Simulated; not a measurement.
# LiPH₂ (triplet): one geometry, many settings at scale of all distances = 1.500

What do other methods and options give for LiPH₂ (triplet) at this geometry, and how long do they take?

Method: the settings change from run to run; program: unnamed code, Gaussian basis.

34 further runs of the same task are left out: 19 for a known fault of the program, 11 that didn't finish, 4 set aside as unsound or not needed. Runs told in other sessions of the task aren't counted.

**1. The geometry**

The geometry derives from a PBE0/def2-TZVP stationary point (not a proven minimum). All distances are scaled together.

4 atoms, charge 0, spin multiplicity 3.

Atoms are counted from 1 here; the program's logs count them from 0.

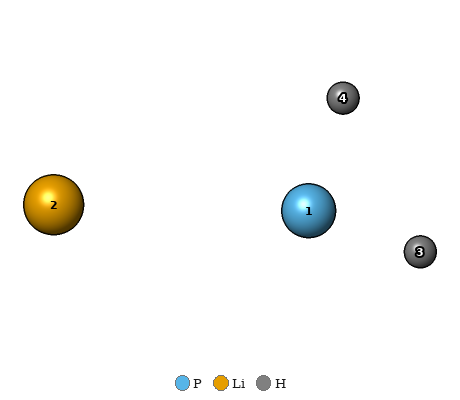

The geometry (phosphorus blue, lithium amber, hydrogen grey); atoms are numbered from 1 in the order of the file.

**2. MRCISD+Q(relaxed)(6,4)/6-31G**

Input file in.yaml:

```yaml
crystal:
  periodic: [false, false, false]
  atoms:
    - {symbol: P, position_ang: [0.000000, 0.040974, 0.733434]}
    - {symbol: Li, position_ang: [0.000000, -0.001669, -3.866172]}
    - {symbol: H, position_ang: [0.000000, 0.756446, 2.755323]}
    - {symbol: H, position_ang: [0.000000, -2.004075, 1.330127]}
basis:
  gaussian: {orbitals: 6-31G}
magnetization: {spin_polarized: false, initial_magnetization: 2}
correlation: {method: fic_mrcisd_q_relaxed, electrons: outside_noble_gas, active_space: {window: {electrons: 6, orbitals: 4}}}
```

Command:

```sh
$ dft run in.yaml --threads 1 --pin off --events-out ev --progress --plain --max-ram 2393MiB
```

The log of the run, cut to the lines that bear on the results:

```text
Functional definition: HF
  name "HF"
  cite "Fock, Z. Phys. 61, 126 (1930) doi:10.1007/BF01340294"
  parent pbe
[...]
330 factors; integrals over basis functions are off by at most 2.1e-4 eV
[...]
mean field -9499.33712979 eV, -349.0942006379 hartree, gradient 2.2e-6 eV, S^2 2.000000; 0 other end points of the search recorded, 0 dependent functions left out
reference -9499.33712979 eV, -349.0942006379 hartree; 11, 9 occupied and 15, 17 virtual orbitals, 330 factors
state -9499.33712979 eV, -349.0942006379 hartree
contracted CI cycle   1: correlation 0.00000000 eV, 0.0000000000 hartree, residual 8.56e0 eV
contracted CI cycle   2: correlation -2.45405181 eV, -0.0901847405 hartree, residual 2.89e0 eV
contracted CI cycle   3: correlation -2.84100454 eV, -0.1044049910 hartree, residual 9.98e-1 eV
contracted CI cycle   4: correlation -2.87421961 eV, -0.1056256225 hartree, residual 3.08e-1 eV
contracted CI cycle   5: correlation -2.87732758 eV, -0.1057398381 hartree, residual 1.63e-1 eV
contracted CI cycle   6: correlation -2.87826613 eV, -0.1057743293 hartree, residual 7.82e-2 eV
contracted CI cycle   7: correlation -2.87851688 eV, -0.1057835443 hartree, residual 2.96e-2 eV
contracted CI cycle   8: correlation -2.87855196 eV, -0.1057848335 hartree, residual 1.05e-2 eV
contracted CI cycle   9: correlation -2.87855673 eV, -0.1057850085 hartree, residual 4.20e-3 eV
contracted CI cycle  10: correlation -2.87855747 eV, -0.1057850358 hartree, residual 1.85e-3 eV
contracted CI cycle  11: correlation -2.87855760 eV, -0.1057850406 hartree, residual 7.78e-4 eV
state -9499.33712979 eV, -349.0942006379 hartree; corrected -9502.73174383 eV, -349.2189504029 hartree
WARN: 2 active orbitals are nearly empty or full. The corrections depend on them more than the energy does, and are more stable in an active space without them
Total energy: -9502.73174383 eV, -349.2189504029 hartree
```

Wall time 0.3 s (1 thread of AMD EPYC 9B45, shared host).

From the report: 6 determinants; active occupations 2.00, 2.00, 1.00, 1.00. The report marks this result as in doubt.

**3. BCCD on ROHF/6-31G**

Changes to in.yaml since step 2:

```diff
@@ -10,2 +10,3 @@
 magnetization: {spin_polarized: false, initial_magnetization: 2}
-correlation: {method: fic_mrcisd_q_relaxed, electrons: outside_noble_gas, active_space: {window: {electrons: 6, orbitals: 4}}}
+correlation: {method: bccd, electrons: outside_noble_gas}
+scf: {lower_state_search: off}
```

Launched as before.

The log of the run, cut to the lines that bear on the results:

```text
Functional definition: HF
  name "HF"
  cite "Fock, Z. Phys. 61, 126 (1930) doi:10.1007/BF01340294"
  parent pbe
[...]
330 factors; integrals over basis functions are off by at most 2.1e-4 eV
[...]
mean field -9499.33712979 eV, -349.0942006379 hartree, gradient 2.2e-6 eV, S^2 2.000000; 0 other end points of the search recorded, 0 dependent functions left out
6 core orbitals not correlated: weight in the atoms' cores, before any rotation towards them, 1.000 or more for the frozen orbitals, at most 0.000 for the correlated occupied ones
reference -9499.33712979 eV, -349.0942006379 hartree; 5, 3 occupied and 15, 17 virtual orbitals, 330 factors
second order -1.97532842 eV of doubles, -0.01416723 eV of singles
cycle   1  -2.58699472 eV  change   -6.0e-1 eV  update   1.1e-1
[...]
cycle  14  -3.15958389 eV  change    1.0e-6 eV  update   7.3e-6
Total energy: -9502.49671369 eV, -349.2103132044 hartree
Checks for a lower state left out: stability, starts, cluster_reference, orbital_swaps, neighbouring_geometries, increment
```

It took 0.24 s on 1 thread of AMD EPYC 9B45, shared host.

From the report: correlation -3.1596 eV; largest double amplitude 0.14.

**4. CCSD on UHF/6-31G**

Changes to in.yaml since step 3:

```diff
@@ -9,4 +9,3 @@
   gaussian: {orbitals: 6-31G}
-magnetization: {spin_polarized: false, initial_magnetization: 2}
-correlation: {method: bccd, electrons: outside_noble_gas}
-scf: {lower_state_search: off}
+magnetization: {spin_polarized: true, initial_magnetization: 2}
+correlation: {method: ccsd, electrons: outside_noble_gas, diis_vectors: 4}
```

Same command.

The log of the run, cut to the lines that bear on the results:

```text
Functional definition: HF
  name "HF"
  cite "Fock, Z. Phys. 61, 126 (1930) doi:10.1007/BF01340294"
  parent pbe
[...]
330 factors; integrals over basis functions are off by at most 2.1e-4 eV
[...]
mean field -9500.57467638 eV, -349.1396796361 hartree, gradient 4.6e-6 eV, S^2 3.186940; 15 other end points of the search recorded, 0 dependent functions left out
determinant -9500.57467638 eV, -349.1396796361 hartree, with singles and doubles -9502.40315450 eV, -349.2068749678 hartree
determinant -9499.22883819 eV, -349.0902209948 hartree, with singles and doubles -9500.35805983 eV, -349.1317191247 hartree
determinant -9499.15986272 eV, -349.0876861931 hartree, with singles and doubles -9500.23516870 eV, -349.1272029591 hartree
determinant -9498.66822686 eV, -349.0696189087 hartree, with singles and doubles -9500.40507117 eV, -349.1334467595 hartree
[...]
determinant -9497.96159276 eV, -349.0436505842 hartree, with singles and doubles -9499.79710442 eV, -349.1111043938 hartree
determinant -9497.94331234 eV, -349.0429787915 hartree, with singles and doubles -9499.27459308 eV, -349.0919024562 hartree
determinant -9497.90343365 eV, -349.0415132765 hartree, with singles and doubles -9500.39604443 eV, -349.1331150333 hartree
determinant -9499.31672944 eV, -349.0934509388 hartree, with singles and doubles -9502.49550493 eV, -349.2102687832 hartree
6 core orbitals not correlated: weight in the atoms' cores, before any rotation towards them, 1.000 or more for the frozen orbitals, at most 0.000 for the correlated occupied ones
reference -9500.57467638 eV, -349.1396796361 hartree; 5, 3 occupied and 15, 17 virtual orbitals, 330 factors
second order -0.70013538 eV of doubles, -0.00000000 eV of singles
cycle   1  -1.83226588 eV  change   -3.8e-3 eV  update   7.5e-3
[...]
cycle  20  -1.87795624 eV  change    8.2e-6 eV  update   1.4e-6
Total energy: -9502.45263262 eV, -349.2086932549 hartree
```

Wall time 0.66 s (1 thread of AMD EPYC 9B45, shared host).

From the report: ⟨S²⟩ of the determinant 3.187 (pure triplet: 2.00); correlation -1.8780 eV; T1 0.113; largest double amplitude 0.13. The determinant of CCSD (⟨S²⟩ 3.19) is far from a pure spin state, so its energy mixes those of several spin states; that is harmless only where they are near-degenerate.

**5. CASCI(2,3)/def2-SVP**

Changes to in.yaml since step 4:

```diff
@@ -8,4 +8,4 @@
 basis:
-  gaussian: {orbitals: 6-31G}
-magnetization: {spin_polarized: true, initial_magnetization: 2}
-correlation: {method: ccsd, electrons: outside_noble_gas, diis_vectors: 4}
+  gaussian: {orbitals: def2-SVP}
+magnetization: {spin_polarized: false, initial_magnetization: 2}
+correlation: {active_space: {window: {electrons: 2, orbitals: 3}, fixed_orbitals: true}}
```

Same command.

The log of the run:

```text
Functional definition: HF
  name "HF"
  cite "Fock, Z. Phys. 61, 126 (1930) doi:10.1007/BF01340294"
  parent pbe
  exchange = exact_x
  correlation = 0
392 factors; integrals over basis functions are off by at most 1.3e-3 eV
mean field evaluation 1: about -9496.5749 eV, gradient 5.8e0 eV
mean field evaluation 2: about -9496.5861 eV, gradient 5.8e0 eV
mean field evaluation 4: about -9497.0925 eV, gradient 8.7e-1 eV
mean field evaluation 8: about -9497.0995 eV, gradient 1.7e-1 eV
mean field -9497.10006453 eV, -349.0119900059 hartree, gradient 1.6e-6 eV, S^2 2.000000; 0 other end points of the search recorded, 0 dependent functions left out
reference -9497.10006453 eV, -349.0119900059 hartree; 11, 9 occupied and 26, 28 virtual orbitals, 392 factors
state -9497.10006453 eV, -349.0119900059 hartree
Total energy: -9497.10006453 eV, -349.0119900059 hartree
```

It took 0.09 s on 1 thread of AMD EPYC 9B45, shared host.

From the report: 4 determinants; active occupations 1.00, 1.00, 0.00. With so small a space the active step adds no correlation: the energy is the mean field's.

**6. NEVPT4(SD)(14,8)/6-31G**

Changes to in.yaml since step 5:

```diff
@@ -8,4 +8,4 @@
 basis:
-  gaussian: {orbitals: def2-SVP}
+  gaussian: {orbitals: 6-31G}
 magnetization: {spin_polarized: false, initial_magnetization: 2}
-correlation: {active_space: {window: {electrons: 2, orbitals: 3}, fixed_orbitals: true}}
+correlation: {method: fic_nevpt4_sd, electrons: all, active_space: {window: {electrons: 14, orbitals: 8}}}
```

The command is unchanged.

The log of the run:

```text
Functional definition: HF
  name "HF"
  cite "Fock, Z. Phys. 61, 126 (1930) doi:10.1007/BF01340294"
  parent pbe
  exchange = exact_x
  correlation = 0
330 factors; integrals over basis functions are off by at most 2.1e-4 eV
mean field evaluation 1: about -9498.9040 eV, gradient 4.0e0 eV
mean field evaluation 2: about -9498.9043 eV, gradient 4.0e0 eV
mean field evaluation 4: about -9499.3346 eV, gradient 5.3e-1 eV
mean field evaluation 8: about -9499.3371 eV, gradient 1.0e-3 eV
mean field -9499.33712979 eV, -349.0942006379 hartree, gradient 2.2e-6 eV, S^2 2.000000; 0 other end points of the search recorded, 0 dependent functions left out
reference -9499.33712979 eV, -349.0942006379 hartree; 11, 9 occupied and 15, 17 virtual orbitals, 330 factors
state -9499.33714231 eV, -349.0942010978 hartree
state -9499.33714231 eV, -349.0942010978 hartree; corrected -9501.92339408 eV, -349.1892440975 hartree
WARN: 6 active orbitals are nearly empty or full. The corrections depend on them more than the energy does, and are more stable in an active space without them
Total energy: -9501.92339408 eV, -349.1892440975 hartree
```

It took 1.1 s on 1 thread of AMD EPYC 9B45, shared host.

From the report: 24 determinants; active occupations 2.00, 2.00, 2.00, 2.00, 2.00, 2.00, 1.00, 1.00. The report marks this result as in doubt.

**7. BCCD/6-31++G****

Changes to in.yaml since step 6:

```diff
@@ -8,4 +8,6 @@
 basis:
-  gaussian: {orbitals: 6-31G}
+  gaussian: {orbitals: "6-31++G**"}
 magnetization: {spin_polarized: false, initial_magnetization: 2}
-correlation: {method: fic_nevpt4_sd, electrons: all, active_space: {window: {electrons: 14, orbitals: 8}}}
+hamiltonian: {xc: {name: B3LYP}}
+correlation: {method: bccd, electrons: valence}
+scf: {lower_state_search: full}
```

Same command.

The log of the run, cut to the lines that bear on the results:

```text
Functional definition: B3LYP
  name "B3LYP"
  cite "Stephens, Devlin, Chabalowski & Frisch, J. Phys. Chem. 98, 11623 (1994) doi:10.1021/j100096a001"
  cite "Becke, Phys. Rev. A 38, 3098 (1988) doi:10.1103/PhysRevA.38.3098"
  cite "Lee, Yang & Parr, Phys. Rev. B 37, 785 (1988) doi:10.1103/PhysRevB.37.785"
  cite "Vosko, Wilk & Nusair, Can. J. Phys. 58, 1200 (1980) doi:10.1139/p80-159"
[...]
487 factors; integrals over basis functions are off by at most 7.6e-4 eV
[...]
mean field -9520.23594006 eV, -349.8622177494 hartree, gradient 1.6e-6 eV, S^2 2.000000; 9 other end points of the search recorded, 0 dependent functions left out
[...]
unrestricted determinant -9500.76876720 eV, -349.1468123423 hartree, S^2 3.1227
5 core orbitals not correlated: weight in the atoms' cores, before any rotation towards them, 1.000 or more for the frozen orbitals, at most 0.000 for the correlated occupied ones
reference -9499.25151865 eV, -349.0910544863 hartree; 6, 4 occupied and 43, 45 virtual orbitals, 487 factors
second order -3.53719622 eV of doubles, -0.35238031 eV of singles
cycle   1  -4.34712066 eV  change   -4.7e-1 eV  update   1.1e-1
[...]
cycle  17  -4.87826281 eV  change   -6.3e-6 eV  update   9.4e-6
Total energy: -9504.12978145 eV, -349.2703273378 hartree
```

Wall time 5.5 s (1 thread of AMD EPYC 9B45, shared host).

From the report: correlation -4.8783 eV; largest double amplitude 0.08.

**8. BCCD on ROHF/STO-3G**

Changes to in.yaml since step 7:

```diff
@@ -8,6 +8,6 @@
 basis:
-  gaussian: {orbitals: "6-31++G**"}
+  gaussian: {orbitals: STO-3G}
 magnetization: {spin_polarized: false, initial_magnetization: 2}
-hamiltonian: {xc: {name: B3LYP}}
-correlation: {method: bccd, electrons: valence}
-scf: {lower_state_search: full}
+correlation: {method: bccd, electrons: outside_noble_gas, diis_vectors: 4}
+accuracy: high
+output: {forces: true}
```

The command is unchanged.

The log of the run, cut to the lines that bear on the results:

```text
Functional definition: HF
  name "HF"
  cite "Fock, Z. Phys. 61, 126 (1930) doi:10.1007/BF01340294"
  parent pbe
[...]
247 factors; integrals over basis functions are off by at most 1.7e-8 eV
[...]
mean field -9389.53670445 eV, -345.0591094321 hartree, gradient 2.1e-8 eV, S^2 2.000000; 9 other end points of the search recorded, 0 dependent functions left out
[...]
determinant -9389.53670445 eV, -345.0591094321 hartree, with singles and doubles -9393.64666662 eV, -345.2101477560 hartree
determinant -9387.96949539 eV, -345.0015155614 hartree, with singles and doubles -9389.93284775 eV, -345.0736674297 hartree
determinant -9387.96877316 eV, -345.0014890199 hartree, with singles and doubles -9389.95144593 eV, -345.0743509001 hartree
determinant -9387.59522351 eV, -344.9877613235 hartree, with singles and doubles -9389.99295047 eV, -345.0758761639 hartree
[...]
unrestricted determinant -9392.19448211 eV, -345.1567809594 hartree, S^2 3.4157
6 core orbitals not correlated: weight in the atoms' cores, before any rotation towards them, 1.000 or more for the frozen orbitals, at most 0.000 for the correlated occupied ones
reference -9389.53670445 eV, -345.0591094321 hartree; 5, 3 occupied and 5, 7 virtual orbitals, 247 factors
second order -2.26851311 eV of doubles, -0.01554141 eV of singles
cycle   1  -4.15224293 eV  change   -4.2e-2 eV  update   3.2e-2
[...]
cycle  56  -4.10790594 eV  change   4.2e-10 eV  update  4.6e-10
[...]
Total energy: -9393.64461039 eV, -345.2100721908 hartree
Atom 0 at     0.000000     0.040974     0.733434 Å, force    -0.000000    -2.058438     3.818822 eV/Å
Atom 1 at     0.000000    -0.001669    -3.866172 Å, force     0.000000     0.002576     0.078791 eV/Å
Atom 2 at     0.000000     0.756446     2.755323 Å, force    -0.000000    -1.134181    -3.031677 eV/Å
Atom 3 at     0.000000    -2.004075     1.330127 Å, force     0.000000     3.190044    -0.865936 eV/Å
Dipole moment:    -0.000000     0.049242    -0.045990 e Å
```

Run time: 0.66 s. Hardware: 1 thread of AMD EPYC 9B45, shared host.

From the report: correlation -4.1079 eV; largest double amplitude 0.20.

**9. BCCD on ROHF/6-31G**

Changes to in.yaml since step 8:

```diff
@@ -8,6 +8,5 @@
 basis:
-  gaussian: {orbitals: STO-3G}
+  gaussian: {orbitals: 6-31G}
 magnetization: {spin_polarized: false, initial_magnetization: 2}
-correlation: {method: bccd, electrons: outside_noble_gas, diis_vectors: 4}
-accuracy: high
-output: {forces: true}
+correlation: {method: bccd, electrons: all}
+scf: {lower_state_search: off}
```

Same command.

The log of the run, cut to the lines that bear on the results:

```text
Functional definition: HF
  name "HF"
  cite "Fock, Z. Phys. 61, 126 (1930) doi:10.1007/BF01340294"
  parent pbe
[...]
330 factors; integrals over basis functions are off by at most 2.1e-4 eV
[...]
mean field -9499.33712979 eV, -349.0942006379 hartree, gradient 2.2e-6 eV, S^2 2.000000; 0 other end points of the search recorded, 0 dependent functions left out
reference -9499.33712979 eV, -349.0942006379 hartree; 11, 9 occupied and 15, 17 virtual orbitals, 330 factors
second order -2.08278410 eV of doubles, -0.01432721 eV of singles
cycle   1  -2.68538590 eV  change   -5.9e-1 eV  update   1.1e-1
[...]
cycle  14  -3.25518621 eV  change    1.8e-5 eV  update   1.5e-5
Total energy: -9502.59231600 eV, -349.2138265246 hartree
Checks for a lower state left out: stability, starts, cluster_reference, orbital_swaps, neighbouring_geometries, increment
```

Wall time 0.48 s (1 thread of AMD EPYC 9B45, shared host).

From the report: correlation -3.2552 eV; largest double amplitude 0.14.

**10. BCCD/def2-SVPD**

Changes to in.yaml since step 9:

```diff
@@ -8,5 +8,5 @@
 basis:
-  gaussian: {orbitals: 6-31G}
-magnetization: {spin_polarized: false, initial_magnetization: 2}
-correlation: {method: bccd, electrons: all}
-scf: {lower_state_search: off}
+  gaussian: {orbitals: def2-SVPD}
+magnetization: {spin_polarized: true, initial_magnetization: 2}
+hamiltonian: {xc: {name: PBE0}}
+correlation: {method: bccd, electrons: valence}
```

Same command.

The log of the run, cut to the lines that bear on the results:

```text
Functional definition: PBE0
  name "PBE0"
  cite "Adamo & Barone, J. Chem. Phys. 110, 6158 (1999) doi:10.1063/1.478522"
  cite "Perdew, Burke & Ernzerhof, Phys. Rev. Lett. 77, 3865 (1996) doi:10.1103/PhysRevLett.77.3865"
  parent pbe
[...]
540 factors; integrals over basis functions are off by at most 8.7e-4 eV
[...]
mean field -9512.60105318 eV, -349.5816408317 hartree, gradient 5.9e-6 eV, S^2 2.061033; 7 other end points of the search recorded, 0 dependent functions left out
5 core orbitals not correlated: weight in the atoms' cores, before any rotation towards them, 1.000 or more for the frozen orbitals, at most 0.000 for the correlated occupied ones
reference -9497.09840392 eV, -349.0119289797 hartree; 6, 4 occupied and 41, 43 virtual orbitals, 540 factors
second order -3.89073680 eV of doubles, -0.22301171 eV of singles
cycle   1  -4.58488093 eV  change   -4.8e-1 eV  update   9.7e-2
[...]
cycle  19  -5.01938299 eV  change   -5.5e-6 eV  update   6.4e-6
Total energy: -9502.11778691 eV, -349.1963879023 hartree
```

Wall time 4 s (1 thread of AMD EPYC 9B45, shared host).

From the report: ⟨S²⟩ of the determinant 2.061 (pure triplet: 2.00); correlation -5.0194 eV; largest double amplitude 0.10.

**11. All runs side by side**

Where basis and cores are those of an earlier FCI/6-31G run (-9502.5698 eV), and the records show the same count of frozen orbitals and kind of state, the miss against it is given; a blank cell means that this couldn't be shown. † marks a result that the program doubts.

```
                             level         correlated  functions  energy (eV)  from FCI (meV)    time
    MRCISD+Q(relaxed)(6,4)/6-31G †  outside noble gas         26   -9502.7317          -161.9   0.3 s
                BCCD on ROHF/6-31G  outside noble gas         26   -9502.4967            73.1  0.24 s
                 CCSD on UHF/6-31G  outside noble gas         26   -9502.4526           117.2  0.66 s
               CASCI(2,3)/def2-SVP                            37   -9497.1001                  0.09 s
          NEVPT4(SD)(14,8)/6-31G †                all         26   -9501.9234                   1.1 s
BCCD/6-31++G** (on B3LYP orbitals)            valence         54   -9504.1298                   5.5 s
               BCCD on ROHF/STO-3G  outside noble gas         16   -9393.6446                  0.66 s
                BCCD on ROHF/6-31G                all         26   -9502.5923                  0.48 s
 BCCD/def2-SVPD (on PBE0 orbitals)            valence         52   -9502.1178                     4 s
```

**12. Outcome**

```
quantity                                      value
    runs                                          9
quickest                CASCI(2,3)/def2-SVP, 0.09 s
 slowest  BCCD/6-31++G** (on B3LYP orbitals), 5.5 s
```

Total energies in different bases, with other cores or another treatment of relativity can't be set against each other. BCCD/6-31++G** (on B3LYP orbitals) took 61 times as long as CASCI(2,3)/def2-SVP; the jobs differ in more than the method. Among the correlated runs with a miss given, it spans -162 to +117 meV.
